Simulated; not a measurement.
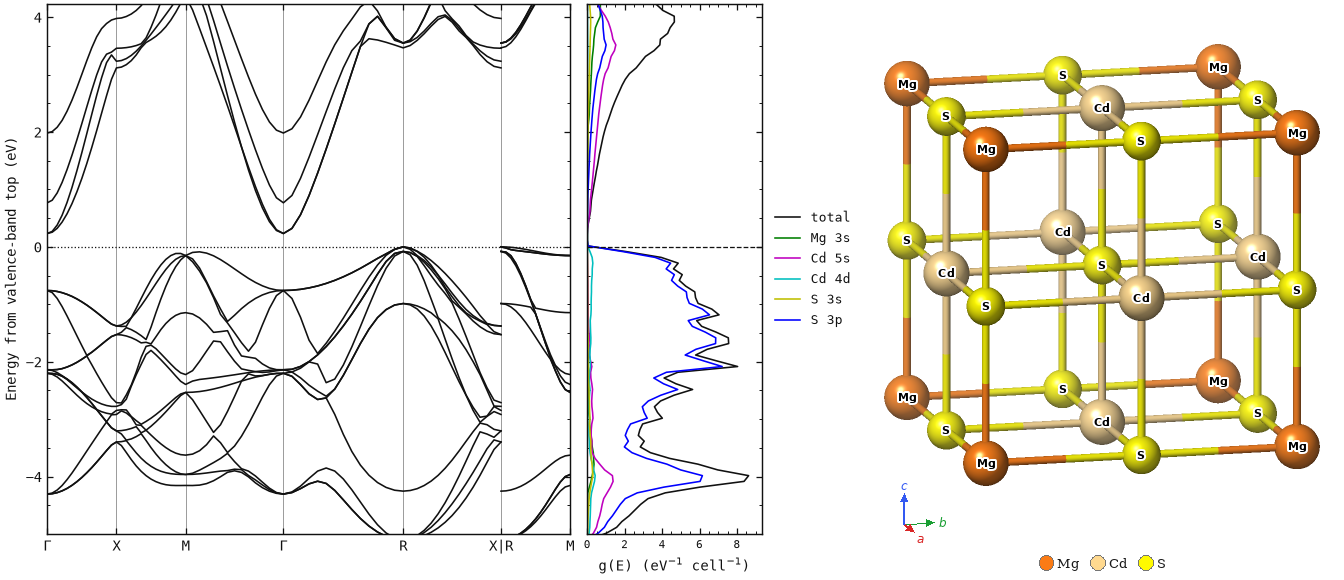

What does this figure show?

Band structure and density of states of MgCd$_{3}$S$_{4}$, space group Pm-3m (No. 221), 8 atoms in the cell, beside the structure. Level of theory: DFT PBE, scalar-relativistic, plane waves, PAW, no spin polarisation, 8×8×8 k mesh. Energies are counted from the top of the valence band. The partial curves are projected on Löwdin-orthogonalised atomic shells.

A semiconductor. The gap along this path is 0.23 eV and indirect, from the valence-band top at R to the conduction-band bottom at Γ; the smallest direct gap is 0.99 eV, at Γ. Three bands meet at the valence-band top at R: it is triply degenerate (spin aside). The next level lies only 0.08 eV lower. The direct gaps are 4.49 eV at X, 3.47 eV at R and 0.99 eV at Γ. By projected weight, the top eV of the valence band is S 3p almost alone; the bottom eV of the conduction band is Cd 5s (80 %) and S 3p (15 %).

The structure is an invented one, so it need not be a known or stable phase.

Cost: the PBE single point behind this (8 atoms in its input) needed 2.8 min (wall time) on one thread of AMD EPYC (Zen 3), with a peak memory of 0.8 GiB. The host was shared with other jobs. The program was a development build.
